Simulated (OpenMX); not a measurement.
Input

```
from ase import Atoms
from ase.calculators.openmx import OpenMX
from ase.calculators.mixing import SumCalculator
from dftd4.ase import DFTD4

atoms = Atoms(['Sr'],
              cell=[[0.0, 3.04235, 3.04235], [3.04235, 0.0, 3.04235], [3.04235, 3.04235, 0.0]],
              scaled_positions=[[0.0, 0.0, 0.0]],
              pbc=True)

def calculator():
    omx = OpenMX(
        label='Sr',
        command='openmx',
        nohup=True,
        xc='GGA-PBE',
        kpts=(9, 9, 9),
        system_currentdirectory='./',
        data_path='./DFT_DATA13',
        level_of_fileout=1,
        definition_of_atomic_species=[['Sr', 'Sr10.0-s3p3d2f1', 'Sr_PBE13']],
        atoms_speciesandcoordinates_unit='Ang',
        atoms_speciesandcoordinates=[['1', 'Sr', '0', '0', '0', 5.0, 5.0]],
        scf_spinpolarization='on',
        scf_electronictemperature=580.226,
        scf_energycutoff=300.0,
        scf_maxiter=100,
        scf_eigenvaluesolver='band',
        scf_mixing_type='rmm-diisk',
        scf_init_mixing_weight=0.05,
        scf_min_mixing_weight=0.001,
        scf_max_mixing_weight=0.3,
        scf_mixing_history=25,
        scf_mixing_startpulay=8,
        scf_criterion=1e-08,
    )
    return SumCalculator([omx, DFTD4(method='pbe')])

atoms.calc = calculator()
print('forces_eV_A', atoms.get_forces().round(6).tolist())
print('energy_eV', round(atoms.get_potential_energy(), 6))
print('dispersion_eV', round(atoms.calc.mixer.calcs[1].get_potential_energy(atoms), 6))
```

Run with:

```sh
python run.py > run.log
```

Below, planes, directions and counts refer to the conventional cell (a = 6.08 Å, b = 6.08 Å, c = 6.08 Å, α = 90.00°, β = 90.00°, γ = 90.00°).

Space group Fm-3m; spin-polarised.

These are results of OpenMX, Kohn-Sham DFT of a periodic cell, PBE with D4, OpenMX 2013 PBE set, not measurements.

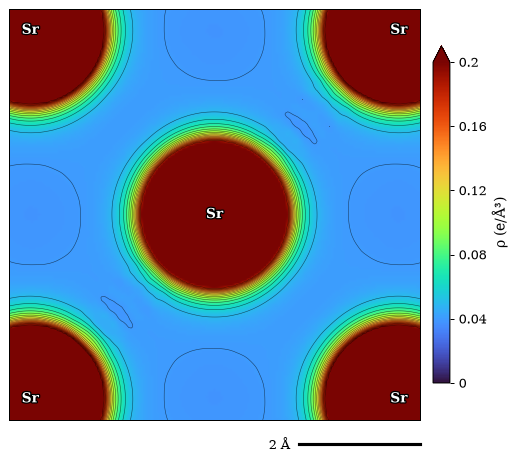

Sr. Valence pseudo-density on the (100) plane of the conventional cell.

In a pseudopotential calculation such maps are meaningful between the atoms, not at the nuclei.

Read the bonding off the picture.

Atoms in the plane: Sr. Sr–Sr (4.30 Å): the density is about 0.04 e/Å³ at the midpoint. Between the atoms the lowest density in this plane is 0.04 e/Å³.

The OpenMX run behind this took 2.3 min on one thread of Arm Neoverse V1. The host was shared with other jobs.
